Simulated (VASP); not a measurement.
# Ruthenium: structure and properties in VASP

Aim: relax Ruthenium with PBE + D3(BJ), compute its properties on that cell and hold them against experiment. The steps: relaxing cell and atoms (PBE + D3(BJ)), second relaxation, density, ELF and potential (PBE + D3(BJ)), band structure (PBE + D3(BJ)), density of states (PBE + D3(BJ)), vibrations at Γ (PBE + D3(BJ)) and electric field gradients (PBE + D3(BJ)). The start is a cell from a database of measured crystal structures.

Main program and level: VASP 6.6.1; PBE with D3(BJ); plane waves and PAW (Ru_pv).

The experiments to compare with:

For Ru, hexagonal close-packed (bulk Ru, literature reference value), “A solution for 4-propylguaiacol hydrodeoxygenation without ring saturation” (2024, pmc:11283461) quotes earlier work: lattice constant a (a = b of bulk hcp Ru, quoted experimental value) 2.706 Å [Quoted literature experimental value in the paper's computational methods; no source or …].

## Step 1: Set-up

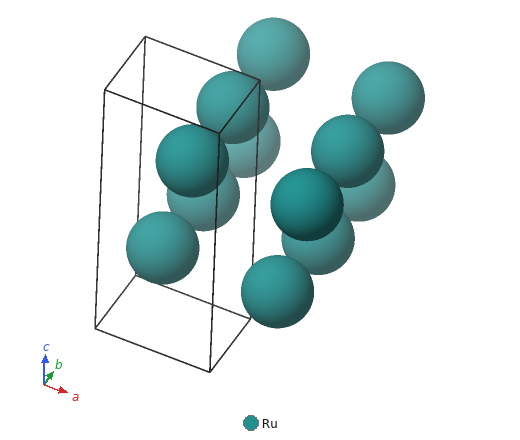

Start, viewed slightly off an axis; ruthenium teal. 2×3×1 cells are drawn.

As a file:

```
Ru
1.0
     2.70580    0.00000    0.00000
    -1.35290    2.34329    0.00000
     0.00000    0.00000    4.28190
Ru
2
Direct
  0.33333 0.66667 0.25000
  0.66667 0.33333 0.75000
```

## Step 2: Relaxing cell and atoms (PBE + D3(BJ))

The start need not lie at this functional's minimum. ISIF = 3 frees volume, shape and positions, and EDIFFG sets the threshold on forces and stress at which the search stops. PBE, the usual starting point, adds the gradient of the density. A dispersion term adds the long-range attraction that semilocal functionals lack. D3 with Becke-Johnson damping keeps a finite attraction at short range.

File INCAR:

```
SYSTEM = Ru
PREC = Accurate
ENCUT = 400
EDIFF = 1E-06
NELM = 100
ISMEAR = 1
SIGMA = 0.2
LREAL = .FALSE.
ALGO = Normal
GGA = PE
IVDW = 12
NBANDS = 20
LASPH = .TRUE.
LORBIT = 11
LWAVE = .FALSE.
LCHARG = .FALSE.
KPAR = 2
IBRION = 2
NSW = 60
ISIF = 3
EDIFFG = -0.01
```

File POSCAR:

```
Ru
1.0
    2.7058000000      0.0000000000      0.0000000000
   -1.3529000000      2.3432915376      0.0000000000
    0.0000000000      0.0000000000      4.2819000000
Ru
2
Direct
    0.3333333333      0.6666666667      0.2500000000
    0.6666666667      0.3333333333      0.7500000000
```

File KPOINTS:

```
Automatic mesh
0
Gamma
11 11 6
0 0 0
```

The projector-augmented-wave data sets are Ru_pv (PBE family, release 64).

The run is started by

```console
$ mpirun -np 2 vasp_std
```

Log:

```text
[banner, memory and clock lines left out]
running    2 mpi-ranks, on    1 nodes
 distrk:  each k-point on    1 cores,    2 groups
 distr:  one band on    1 cores,    1 groups

 POSCAR found type information on POSCAR Ru
 POSCAR found :  1 types and       2 ions
 LDA part: xc-table for (Slater+PW92), standard interpolation
 POSCAR, INCAR and KPOINTS ok, starting setup
 FFT: planning ... GRIDC
 FFT: planning ... GRID_SOFT
 FFT: planning ... GRID
 WAVECAR not read
 entering main loop
       N       E                     dE             d eps       ncg     rms          rms(c)
DAV:   1     0.244185456649E+03    0.24419E+03   -0.15458E+04  2608   0.129E+03
DAV:   2    -0.148116197382E+02   -0.25900E+03   -0.25127E+03  2640   0.411E+02
DAV:   3    -0.197517725050E+02   -0.49402E+01   -0.49101E+01  2924   0.635E+01
DAV:   4    -0.197925891230E+02   -0.40817E-01   -0.40774E-01  3280   0.545E+00
DAV:   5    -0.197931918330E+02   -0.60271E-03   -0.60096E-03  2908   0.552E-01    0.177E+01
DAV:   6    -0.185368431681E+02    0.12563E+01   -0.29124E+00  2936   0.172E+01    0.479E+00
DAV:   7    -0.184562509181E+02    0.80592E-01   -0.42058E-01  2948   0.505E+00    0.109E+00
DAV:   8    -0.184503033397E+02    0.59476E-02   -0.25292E-02  2872   0.107E+00    0.343E-01
DAV:   9    -0.184496795819E+02    0.62376E-03   -0.20675E-03  2888   0.499E-01    0.368E-02
DAV:  10    -0.184496695272E+02    0.10055E-04   -0.15645E-04  2880   0.126E-01    0.295E-02
DAV:  11    -0.184496661283E+02    0.33989E-05   -0.10857E-05  2960   0.311E-02    0.150E-03
DAV:  12    -0.184496659424E+02    0.18590E-06   -0.10926E-07  1772   0.310E-03
   1 F= -.19698058E+02 E0= -.19697110E+02  d E =-.196981E+02
 curvature:   0.00 expect dE= 0.000E+00 dE for cont linesearch  0.000E+00
 trial: gam= 0.00000 g(F)=  0.132E-47 g(S)=  0.362E-01 ort = 0.000E+00 (trialstep = 0.100E+01)
 search vector abs. value=  0.362E-01
 bond charge predicted
       N       E                     dE             d eps       ncg     rms          rms(c)
DAV:   1    -0.194976273760E+02   -0.10480E+01   -0.25027E+01  2640   0.552E+01    0.110E+01
DAV:   2    -0.183666124963E+02    0.11310E+01   -0.30905E+00  2572   0.174E+01    0.159E+00
DAV:   3    -0.183275462975E+02    0.39066E-01   -0.21073E-01  2800   0.407E+00    0.129E+00
DAV:   4    -0.183377886455E+02   -0.10242E-01   -0.12555E-02  2796   0.724E-01    0.414E-01
DAV:   5    -0.183395483995E+02   -0.17598E-02   -0.12948E-03  3056   0.258E-01    0.666E-02
DAV:   6    -0.183394913247E+02    0.57075E-04   -0.43296E-05  2748   0.677E-02    0.599E-03
DAV:   7    -0.183394912181E+02    0.10658E-06   -0.29456E-06  2852   0.169E-02
   2 F= -.19656727E+02 E0= -.19655945E+02  d E =0.413310E-01
[...]
3 F= -.19702488E+02 E0= -.19701572E+02  d E =-.442937E-02
[...]
4 F= -.19702487E+02 E0= -.19701571E+02  d E =-.442849E-02
 curvature:  -0.11 expect dE=-0.388E-05 dE for cont linesearch -0.336E-07
 ZBRENT: accuracy reached
 trial: gam= 0.00384 g(F)=  0.660E-49 g(S)=  0.347E-04 ort =-0.104E-03 (trialstep = 0.849E+00)
 search vector abs. value=  0.344E-04
 bond charge predicted
       N       E                     dE             d eps       ncg     rms          rms(c)
DAV:   1    -0.184378357608E+02   -0.15469E-03   -0.75339E-03  2632   0.684E-01    0.899E-02
DAV:   2    -0.184376632225E+02    0.17254E-03   -0.23856E-04  2640   0.130E-01    0.342E-02
DAV:   3    -0.184376311548E+02    0.32068E-04   -0.85985E-05  2776   0.621E-02    0.852E-03
DAV:   4    -0.184376314677E+02   -0.31296E-06   -0.25095E-06  2388   0.180E-02
   5 F= -.19702494E+02 E0= -.19701591E+02  d E =-.711185E-05
 trial-energy change:   -0.000007  1 .order   -0.000008   -0.000029    0.000014
 step:   0.5720(harm=  0.5720)  dis= 0.00000  next Energy=   -19.702497 (dE=-0.980E-05)
 reached required accuracy - stopping structural energy minimisation
```

Run time: 34 s. Hardware: 2 MPI ranks of Intel Xeon Platinum 8488C (Sapphire Rapids), shared host; peak memory 0.3 GiB; 65 s of CPU time.

Lines that name or quote the potential files are left out of all logs, and their timing lines are given in words.

Parts of OUTCAR (step 2):

```text
ion  position               nearest neighbor table
   1  0.333  0.667  0.250-   2 2.65   2 2.65   2 2.65   2 2.65   2 2.65   2 2.65
   2  0.667  0.333  0.750-   1 2.65   1 2.65   1 2.65   1 2.65   1 2.65   1 2.65

  LATTYP: Found a hexagonal cell.
 ALAT       =     2.7058000000
 C/A-ratio  =     1.5824894671

 Subroutine GETGRP returns: Found 24 space group operations
 (whereof 12 operations were pure point group operations)

The static configuration has the point symmetry D_3d.
 The point group associated with its full space group is D_6h.

 Found     64 irreducible k-points:

   k-points           NKPTS =     64   k-points in BZ     NKDIM =     64   number of bands    NBANDS=     20

   dimension x,y,z NGX =    18 NGY =   18 NGZ =   28
   dimension x,y,z NGXF=    36 NGYF=   36 NGZF=   56

   ENCUT  =  400.0 eV  29.40 Ry    5.42 a.u.   4.41  4.41  6.98*2*pi/ulx,y,z

   NELECT =      28.0000    total number of electrons

 k-points in reciprocal lattice and weights: Automatic mesh
   0.00000000  0.00000000  0.00000000       0.001
   0.09090909  0.00000000  0.00000000       0.008
   0.18181818  0.00000000  0.00000000       0.008
   0.27272727  0.00000000  0.00000000       0.008
   0.36363636  0.00000000  0.00000000       0.008
   0.45454545  0.00000000  0.00000000       0.008
   0.09090909  0.09090909  0.00000000       0.008
   0.18181818  0.09090909  0.00000000       0.017
   0.27272727  0.09090909  0.00000000       0.017
[...]
0.27272727  0.27272727  0.50000000       0.008
   0.36363636  0.27272727  0.50000000       0.008

 Edisp (eV)   -1.26481

 average (electrostatic) potential at core
       1 -66.9855       2 -66.9855

 E-fermi :  12.9987

 k-point     1 :       0.0000    0.0000    0.0000
  band No.  band energies     occupation
    ...
     11      10.6003      2.00000
     12      11.1245      2.00000
     13      11.1245      2.00000
     14      11.6678      2.00000
     15      11.6678      2.00000
     16      14.2817     -0.00000
     17      14.2817     -0.00000
     18      14.3726     -0.00000
     19      23.4466      0.00000
     20      23.4925      0.00000

 k-point     2 :       0.0909    0.0000    0.0000
  band No.  band energies     occupation
    ...
     12      11.0570      2.00000
     13      11.3282      2.00000
     14      11.3568      2.00000
     15      11.4816      2.00000
     16      12.6302      2.02570
     17      14.3962     -0.00000
     18      16.4760     -0.00000
     19      23.4271      0.00000
     20      23.4928      0.00000

 k-point     3 :       0.1818    0.0000    0.0000
  band No.  band energies     occupation
    ...
     12      11.0560      2.00000
     13      11.4057      2.00000
     14      11.6861      2.00000
     15      11.8437      2.00000
     16      12.0176      2.00000
     17      14.6286     -0.00000
     18      18.8017      0.00000
     19      23.3105      0.00000
     20      23.4930      0.00000

 Edisp (eV)   -1.26486

  Total       0.00920     0.00920    -0.01299    -0.00000     0.00000    -0.00000
  in kB       0.54956     0.54956    -0.77645    -0.00000     0.00000    -0.00000
  external pressure =        0.11 kB  Pullay stress =        0.00 kB

  energy-cutoff  :      400.00
  volume of cell :       26.81
      direct lattice vectors                 reciprocal lattice vectors
     2.693635932 -0.000000000 -0.000000000     0.371245419  0.214338643  0.000000000
    -1.346817966  2.332757146  0.000000000     0.000000000  0.428677285  0.000000000
     0.000000000 -0.000000000  4.266616242     0.000000000 -0.000000000  0.234377770

 POSITION                                       TOTAL-FORCE (eV/Angst)
 -----------------------------------------------------------------------------------
     -0.00000      1.55517      1.06665         0.000000      0.000000      0.000000
      1.34682      0.77759      3.19996        -0.000000     -0.000000     -0.000000
 -----------------------------------------------------------------------------------
    total drift:                               -0.000000      0.000000     -0.000000

  FREE ENERGIE OF THE ION-ELECTRON SYSTEM (eV)
  ---------------------------------------------------
  free  energy   TOTEN  =       -19.7024939231 eV

  energy  without entropy=      -19.6997842871  energy(sigma->0) =      -19.70159071

 reached required accuracy - stopping structural energy minimisation

 total charge
# of ion       s       p       d       tot
------------------------------------------
    1        0.411   6.322   5.966  12.699
    2        0.411   6.322   5.966  12.699
--------------------------------------------------
tot          0.822  12.643  11.932  25.397

[... 3 further parts left out ...]
```

CONTCAR:

```
Ru
   1.00000000000000
     2.6936359323356545   -0.0000000000000000   -0.0000000000000000
    -1.3468179661678272    2.3327571459887837    0.0000000000000000
     0.0000000000000000   -0.0000000000000000    4.2666162415074380
  Ru
     2
Direct
     0.3333333332999970    0.6666666667000030    0.2500000000000000
     0.6666666667000030    0.3333333332999970    0.7500000000000000
```

The k-mesh is coarse for a metal. Dispersion corrections of this kind ignore metallic screening and tend to overbind metals. The run keeps the 24 symmetry operations of its start, so it cannot find a distortion of lower symmetry.

The steps of the relaxation:

| step | energy less that of the first step (eV) | largest force (eV/Å) | pressure (GPa) | volume (Å³) |
| --- | --- | --- | --- | --- |
| 1 | 0.0000 | 0.0000 | -4.17 | 27.15 |
| 2 | 0.0413 | 0.0000 | 14.84 | 25.78 |
| 3 | -0.0044 | 0.0000 | -0.07 | 26.82 |
| 4 | -0.0044 | 0.0000 | 0.01 | 26.81 |
| 5 | -0.0044 | 0.0000 | 0.01 | 26.81 |

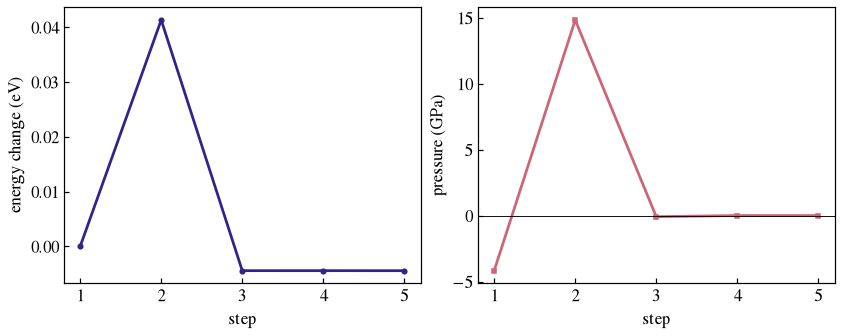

Energy and pressure along the relaxation.

| conventional cell, symmetrised | before | after | change |
| --- | --- | --- | --- |
| a (Å) | 2.706 | 2.694 | -0.4 % |
| b (Å) | 2.706 | 2.694 | -0.4 % |
| c (Å) | 4.282 | 4.267 | -0.4 % |
| volume (Å³/atom) | 13.57 | 13.40 | -1.3 % |

The relaxed structure:

```cif
data_structure
_symmetry_space_group_name_H-M 'P 1'
_symmetry_Int_Tables_number 1
_cell_length_a 2.6936
_cell_length_b 2.6936
_cell_length_c 4.2666
_cell_angle_alpha 90.000
_cell_angle_beta 90.000
_cell_angle_gamma 120.000
_cell_volume 26.81
loop_
_atom_site_label
_atom_site_type_symbol
_atom_site_fract_x
_atom_site_fract_y
_atom_site_fract_z
_atom_site_occupancy
Ru1 Ru 0.33333 0.66667 0.25000 1
Ru2 Ru 0.66667 0.33333 0.75000 1
```

This step gave:

- electrons: 28
- bands: 20
- irreducible k-points: 64
- symmetry operations: 24
- free energy (TOTEN): -19.70 eV
- energy at zero smearing: -19.70 eV
- Fermi energy: 13.00 eV
- pressure: 0.01076 GPa
- metallic: yes
- SCF cycles over all ionic steps: 33

It ends with forces that vanish by symmetry and a pressure of 0.01 GPa. The volume lies -1.3 % from that of the database's start, which holds the thermal and zero-point expansion of its experiment.

## Step 3: Second relaxation

A relaxation keeps the plane waves of the cell it began with, so it is repeated from the new cell, on a basis made for it.

INCAR is that of step 2.

File POSCAR:

```
Ru
1.0
    2.6936359323      0.0000000000      0.0000000000
   -1.3468179662      2.3327571460      0.0000000000
    0.0000000000      0.0000000000      4.2666162415
Ru
2
Direct
    0.3333333333      0.6666666667      0.2500000000
    0.6666666667      0.3333333333      0.7500000000
```

KPOINTS is that of step 2.

The run is started by

```console
$ mpirun -np 2 vasp_std
```

Log:

```text
[... set-up lines as in an earlier step ...]
 entering main loop
       N       E                     dE             d eps       ncg     rms          rms(c)
DAV:   1     0.246543560473E+03    0.24654E+03   -0.15592E+04  2584   0.130E+03
DAV:   2    -0.146878411372E+02   -0.26123E+03   -0.25398E+03  2644   0.414E+02
DAV:   3    -0.197224087240E+02   -0.50346E+01   -0.49899E+01  2924   0.641E+01
DAV:   4    -0.197639190386E+02   -0.41510E-01   -0.41486E-01  3280   0.551E+00
DAV:   5    -0.197645999884E+02   -0.68095E-03   -0.67833E-03  2936   0.585E-01    0.183E+01
DAV:   6    -0.185253976266E+02    0.12392E+01   -0.28363E+00  2904   0.170E+01    0.509E+00
DAV:   7    -0.184423187251E+02    0.83079E-01   -0.44316E-01  2960   0.521E+00    0.113E+00
DAV:   8    -0.184362117459E+02    0.61070E-02   -0.25584E-02  2832   0.110E+00    0.353E-01
DAV:   9    -0.184355853257E+02    0.62642E-03   -0.21164E-03  2928   0.505E-01    0.388E-02
DAV:  10    -0.184355753153E+02    0.10010E-04   -0.19535E-04  2888   0.141E-01    0.352E-02
DAV:  11    -0.184355696190E+02    0.56963E-05   -0.19355E-05  2928   0.420E-02    0.151E-03
DAV:  12    -0.184355695921E+02    0.26905E-07   -0.17109E-07  1768   0.386E-03
   1 F= -.19700432E+02 E0= -.19699529E+02  d E =-.197004E+02
 curvature:   0.00 expect dE= 0.000E+00 dE for cont linesearch  0.000E+00
 trial: gam= 0.00000 g(F)=  0.677E-48 g(S)=  0.184E-04 ort = 0.000E+00 (trialstep = 0.100E+01)
 search vector abs. value=  0.184E-04
 bond charge predicted
       N       E                     dE             d eps       ncg     rms          rms(c)
DAV:   1    -0.184350184951E+02    0.55112E-03   -0.75866E-03  2624   0.824E-01    0.129E-01
DAV:   2    -0.184347613634E+02    0.25713E-03   -0.58562E-04  2764   0.235E-01    0.313E-02
DAV:   3    -0.184347424484E+02    0.18915E-04   -0.58397E-05  2812   0.619E-02    0.133E-02
DAV:   4    -0.184347446997E+02   -0.22514E-05   -0.46450E-06  2988   0.173E-02    0.384E-03
DAV:   5    -0.184347453424E+02   -0.64267E-06   -0.42368E-07  1616   0.596E-03
   2 F= -.19700425E+02 E0= -.19699515E+02  d E =0.728279E-05
 trial-energy change:    0.000007  1 .order    0.000009   -0.000018    0.000037
 step:   0.3350(harm=  0.3350)  dis= 0.00000  next Energy=   -19.700435 (dE=-0.308E-05)
 bond charge predicted
       N       E                     dE             d eps       ncg     rms          rms(c)
DAV:   1    -0.184354211394E+02   -0.67644E-03   -0.33402E-03  2616   0.547E-01    0.853E-02
DAV:   2    -0.184353104123E+02    0.11073E-03   -0.25921E-04  2688   0.156E-01    0.208E-02
DAV:   3    -0.184353004977E+02    0.99146E-05   -0.25644E-05  2700   0.409E-02    0.887E-03
DAV:   4    -0.184352992703E+02    0.12274E-05   -0.19790E-06  2032   0.115E-02    0.252E-03
DAV:   5    -0.184352990959E+02    0.17442E-06   -0.31333E-07  1488   0.526E-03
   3 F= -.19700435E+02 E0= -.19699529E+02  d E =-.302423E-05
 curvature:  -0.17 expect dE=-0.294E-06 dE for cont linesearch -0.102E-06
 trial: gam=-0.08696 g(F)=  0.701E-47 g(S)=  0.175E-05 ort = 0.335E-05 (trialstep = 0.867E+00)
 search vector abs. value=  0.131E-05
 reached required accuracy - stopping structural energy minimisation
```

It took 21 s on 2 MPI ranks; peak memory 0.29 GiB.

From OUTCAR (step 3):

```text
  LATTYP: Found a hexagonal cell.
 ALAT       =     2.6936359323
 C/A-ratio  =     1.5839617338

 Found     64 irreducible k-points:

   ENCUT  =  400.0 eV  29.40 Ry    5.42 a.u.   4.39  4.39  6.96*2*pi/ulx,y,z

   NELECT =      28.0000    total number of electrons

 Edisp (eV)   -1.26568

 E-fermi :  13.0028

 k-point     1 :       0.0000    0.0000    0.0000
  band No.  band energies     occupation
    ...
     11      10.6057      2.00000
     12      11.1283      2.00000
     13      11.1283      2.00000
     14      11.6697      2.00000
     15      11.6697      2.00000
     16      14.2861     -0.00000
     17      14.2861     -0.00000
     18      14.3794     -0.00000
     19      23.4525      0.00000
     20      23.4979      0.00000

 k-point     2 :       0.0909   -0.0000    0.0000
  band No.  band energies     occupation
    ...
     12      11.0615      2.00000
     13      11.3301      2.00000
     14      11.3605      2.00000
     15      11.4832      2.00000
     16      12.6351      2.02601
     17      14.4006     -0.00000
     18      16.4821     -0.00000
     19      23.4331      0.00000
     20      23.4976      0.00000

 Edisp (eV)   -1.26514

  Total       0.00503     0.00503    -0.00469    -0.00000     0.00000     0.00000
  in kB       0.30093     0.30093    -0.28022    -0.00000     0.00000     0.00000
  external pressure =        0.11 kB  Pullay stress =        0.00 kB

  energy-cutoff  :      400.00
  volume of cell :       26.80
      direct lattice vectors                 reciprocal lattice vectors
     2.693656868 -0.000000000 -0.000000000     0.371242533  0.214336977  0.000000000
    -1.346828434  2.332775277  0.000000000     0.000000000  0.428673953  0.000000000
     0.000000000  0.000000000  4.265665121     0.000000000  0.000000000  0.234430029

 POSITION                                       TOTAL-FORCE (eV/Angst)
 -----------------------------------------------------------------------------------
     -0.00000      1.55518      1.06642         0.000000      0.000000      0.000000
      1.34683      0.77759      3.19925        -0.000000     -0.000000      0.000000
 -----------------------------------------------------------------------------------
    total drift:                               -0.000000      0.000000     -0.000000

  FREE ENERGIE OF THE ION-ELECTRON SYSTEM (eV)
  ---------------------------------------------------
  free  energy   TOTEN  =       -19.7004350717 eV

  energy  without entropy=      -19.6977181878  energy(sigma->0) =      -19.69952944

 total charge
# of ion       s       p       d       tot
------------------------------------------
    1        0.411   6.322   5.966  12.699
    2        0.411   6.322   5.966  12.699
--------------------------------------------------
tot          0.822  12.644  11.933  25.398

[... 5 parts as in an earlier step ...]

[... 7 further parts left out ...]
```

CONTCAR:

```
Ru
   1.00000000000000
     2.6936568682816655   -0.0000000000000005   -0.0000000000000000
    -1.3468284341908336    2.3327752770919781    0.0000000000000000
     0.0000000000000000    0.0000000000000000    4.2656651213571850
  Ru
     2
Direct
     0.3333333332999970    0.6666666667000030    0.2500000000000000
     0.6666666667000030    0.3333333332999970    0.7500000000000000
```

Little changed from the start: no atom moved by 0.005 Å and no cell edge by 0.1 %.

This step gave:

- pressure: 0.01072 GPa
- SCF cycles over all ionic steps: 22

It ends with forces that vanish by symmetry and a pressure of 0.01 GPa. The volume moved by only 0.02 %, so the volume is settled.

[end of part 1 of 3]

[Lines on the potential files, build, host, timing and source positions are cut from VASP's logs without a mark.]

[Logs are printed without paths, hosts, clocks, repeated set-up lines and the standing remarks that a program may print on its own settings, such as how far it seeks lower states.]

[Hosts, paths, dates, database ids (printed as entryN), source tags and the programs' standing remarks are cut or masked in the printed files.]

[A measured line is paired with the nearest computed mode of its activity, which favours agreement.]

[In band tables of VASP the shares of atoms and orbitals are scaled to a sum of 1 inside the atoms' spheres.]
